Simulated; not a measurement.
# F₂H₂NSV: inputs that go wrong

3 inputs were typed for F₂H₂NSV. Each is run as it stands; the log then has to tell whether the result can be used.

Program: an electronic-structure code, Gaussian basis. Level of theory: the settings change from run to run. These are calculated values, not measurements.

## (1) The geometry

An earlier PBE0-D4 in a triple-zeta def2 set relaxation fixed the geometry.

7 atoms, charge 0, spin multiplicity 1.

Atoms are counted from 1 here; the program's logs count them from 0.

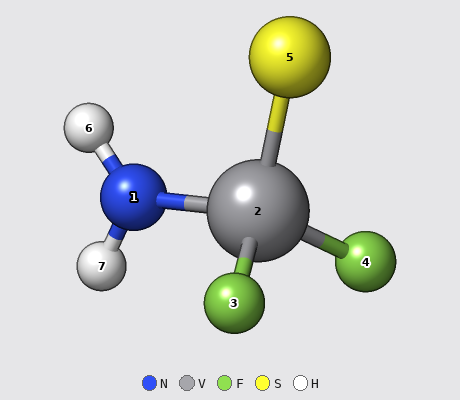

The geometry (nitrogen blue, vanadium grey, fluorine green, sulfur yellow, hydrogen white); atoms are numbered from 1 in the order of the file.

Coordinates:

```
N    -0.5540    0.8504    0.4012
V     0.3283   -0.5713   -0.2484
F     0.6288   -1.6988    1.0252
F    -0.6293   -1.3435   -1.4611
S     2.0169    0.1678   -0.9973
H    -0.2718    1.8176    0.3966
H    -1.4578    0.7096    0.8383
```

## (2) Try 1

File in.yaml:

```yaml
crystal:
  periodic: [false, false, false]
  atoms:
    - {symbol: N, position_ang: [-0.554045, 0.850399, 0.401226]}
    - {symbol: V, position_ang: [0.328252, -0.571297, -0.248416]}
    - {symbol: F, position_ang: [0.628837, -1.698850, 1.025189]}
    - {symbol: F, position_ang: [-0.629287, -1.343522, -1.461092]}
    - {symbol: S, position_ang: [2.016949, 0.167839, -0.997303]}
    - {symbol: H, position_ang: [-0.271819, 1.817593, 0.396556]}
    - {symbol: H, position_ang: [-1.457787, 0.709637, 0.838340]}
basis:
  gaussian: {orbitals: def2-mTZVPP, final_grid: {core_spheres: 1, valence_spheres: 1, degree: 3}}
hamiltonian: {xc: {name: PBE}}
scf: {lower_state_search: off}
output: {forces: true}
```

On the command line:

```console
$ dft run in.yaml --threads 4 --pin off --events-out ev --progress --plain --max-ram 10444MiB
```

Log, shortened:

```text
Functional definition: PBE
  name "PBE"
  cite "Perdew, Burke & Ernzerhof, Phys. Rev. Lett. 77, 3865 (1996) doi:10.1103/PhysRevLett.77.3865"
  parent pbe
[...]
1180 factors; their error is unknown
[...]
a density is far from that of the atoms, so the factors are made again for it
1484 factors; integrals over basis functions are off by at most 1.1e-3 eV
[...]
mean field -43686.91058297 eV, -1605.4643518726 hartree, gradient 6.1e-6 eV, S^2 0.000000; 0 other end points of the search recorded, 0 dependent functions left out
[...]
reference -43686.91066189 eV, -1605.4643547727 hartree; 33, 33 occupied and 109, 109 virtual orbitals, 1484 factors
Total energy: -43686.91066189 eV, -1605.4643547727 hartree
Atom 0 at    -0.554045     0.850399     0.401226 Å, force   -21.504302    28.211432    15.058868 eV/Å
Atom 1 at     0.328252    -0.571297    -0.248416 Å, force   -23.741908   -11.794316    10.410303 eV/Å
Atom 2 at     0.628837    -1.698850     1.025189 Å, force    -5.791944     1.766771   -11.801390 eV/Å
Atom 3 at    -0.629287    -1.343522    -1.461092 Å, force     6.032118    -1.969337    11.372784 eV/Å
Atom 4 at     2.016949     0.167839    -0.997303 Å, force    17.814915     8.746280    -7.786496 eV/Å
Atom 5 at    -0.271819     1.817593     0.396556 Å, force    -5.852674   -20.290242     0.159210 eV/Å
Atom 6 at    -1.457787     0.709637     0.838340 Å, force    33.043795    -4.670587   -17.413278 eV/Å
Dipole moment:     0.595442    -1.942892    -0.604779 e Å
Checks for a lower state left out: stability, starts, cluster_reference, orbital_swaps, neighbouring_geometries, increment
```

Run time: 8 s. Hardware: 4 threads of Arm Neoverse N1, shared host.

Diagnosis: The run converged, but a converged run isn't a right one. The integration grid is far too coarse. Its energy carries the error of the grid. Cure: drop final_grid and take the default grid.

## (3) Try 2

File in.yaml:

```yaml
crystal:
  periodic: [false, false, false]
  atoms:
    - {symbol: N, position_ang: [-0.624968, 1.177459, 0.305507]}
    - {symbol: V, position_ang: [0.426634, -0.374077, -0.107549]}
    - {symbol: F, position_ang: [0.604988, -1.597675, 1.106878]}
    - {symbol: F, position_ang: [-0.430781, -1.343298, -1.340304]}
    - {symbol: S, position_ang: [1.992330, 0.293707, -0.931499]}
    - {symbol: H, position_ang: [-0.202337, 1.612170, 0.341741]}
    - {symbol: H, position_ang: [-1.558757, 0.948681, 0.661872]}
basis:
  gaussian: {orbitals: def2-TZVPP}
total_charge: -3
magnetization: {spin_polarized: true, initial_magnetization: 1}
hamiltonian: {xc: {name: rPW86-PBE}}
scf: {lower_state_search: light}
output: {forces: true}
```

Same command.

Log, shortened:

```text
Functional definition: rPW86-PBE
  name "rPW86-PBE"
  cite "Murray, Lee & Langreth, J. Chem. Theory Comput. 5, 2754 (2009) doi:10.1021/ct900365q"
  cite "Perdew, Burke & Ernzerhof, Phys. Rev. Lett. 77, 3865 (1996) doi:10.1103/PhysRevLett.77.3865"
  parent pbe
[...]
1309 factors; their error is unknown
[...]
mean field -43502.64025818 eV, -1598.6925423396 hartree, gradient 1.3e-5 eV, S^2 0.824709; 10 other end points of the search recorded, 0 dependent functions left out
[...]
reference -43502.64035198 eV, -1598.6925457865 hartree; 35, 34 occupied and 192, 193 virtual orbitals, 1309 factors
Total energy: -43502.64035198 eV, -1598.6925457865 hartree
Atom 0 at    -0.624968     1.177459     0.305507 Å, force   -55.846510   -59.390711    -5.738715 eV/Å
Atom 1 at     0.426634    -0.374077    -0.107549 Å, force    -5.602378     0.025073     2.277483 eV/Å
Atom 2 at     0.604988    -1.597675     1.106878 Å, force     0.373647    -2.003811     2.147971 eV/Å
Atom 3 at    -0.430781    -1.343298    -1.340304 Å, force    -1.328663    -1.083191    -1.258471 eV/Å
Atom 4 at     1.992330     0.293707    -0.931499 Å, force     6.824781     2.913668    -3.275015 eV/Å
Atom 5 at    -0.202337     1.612170     0.341741 Å, force    54.788209    58.410198     5.797461 eV/Å
Atom 6 at    -1.558757     0.948681     0.661872 Å, force     0.790914     1.128773     0.049286 eV/Å
Dipole moment:     0.335083     0.120564    -0.326516 e Å
```

Wall time 56 s (4 threads of Arm Neoverse N1, shared host); peak memory 0.68 GiB.

**Diagnosis.** The run converged, but a converged run isn't a right one. The charge is far from anything that the molecule holds. The typed spin has to follow the charge. Its coordinates are also moved off the relaxed structure (shortest distance 0.61 Å, against 1.01 Å), and have to be restored too. It asks for charge -3; the species has 0. Its energy belongs to another ion. To mend it, type the charge that the molecule really has.

## (4) Try 3

File in.yaml:

```yaml
crystal:
  periodic: [false, false, false]
  atoms:
    - {symbol: N, position_ang: [-0.554045, 0.850399, 0.401226]}
    - {symbol: V, position_ang: [0.328252, -0.571297, -0.248416]}
    - {symbol: F, position_ang: [0.628837, -1.698850, 1.025189]}
    - {symbol: F, position_ang: [-0.629287, -1.343522, -1.461092]}
    - {symbol: S, position_ang: [2.016949, 0.167839, -0.997303]}
    - {symbol: H, position_ang: [-0.271819, 1.817593, 0.396556]}
    - {symbol: H, position_ang: [-1.457787, 0.709637, 0.838340]}
basis:
  gaussian: {orbitals: cc-pVTZ-DK}
hamiltonian: {xc: {name: HF}}
correlation: {method: mp2, frozen_orbitals: {N: 9}}
output: {forces: true}
```

Same command.

Log:

```text
Functional definition: HF
  name "HF"
  cite "Fock, Z. Phys. 61, 126 (1930) doi:10.1007/BF01340294"
  parent pbe
  exchange = exact_x
  correlation = 0
Error: "frozen_orbitals" has no count for V
```

It took 0.1 s on 4 threads of Arm Neoverse N1, shared host.

Diagnosis: Refused before any calculation. Frozen orbitals are typed for one element alone, and the program wants a count for each. Cure: leave frozen_orbitals out, or give every element a count that its core really has.

## (5) Summary

| try | level | ended | cause | time |
| --- | --- | --- | --- | --- |
| 1 | PBE/def2-mTZVPP | converged | the integration grid is far too coarse | 8 s |
| 2 | rPW86-PBE/def2-TZVPP | converged | the charge is far from anything that the molecule holds | 56 s |
| 3 | MP2/cc-pVTZ-DK | refused | frozen orbitals are typed for one element alone, and the program wants a count for each | 0.1 s |

In words: 2 converged, 1 refused. A refusal costs next to no computing time. The dangerous case is the input that converges on a wrong geometry, charge, spin, basis or grid: often only a look at the input shows it.

A small anion of this charge may not be bound in the gas phase; the finite basis can hold electrons that would leave.
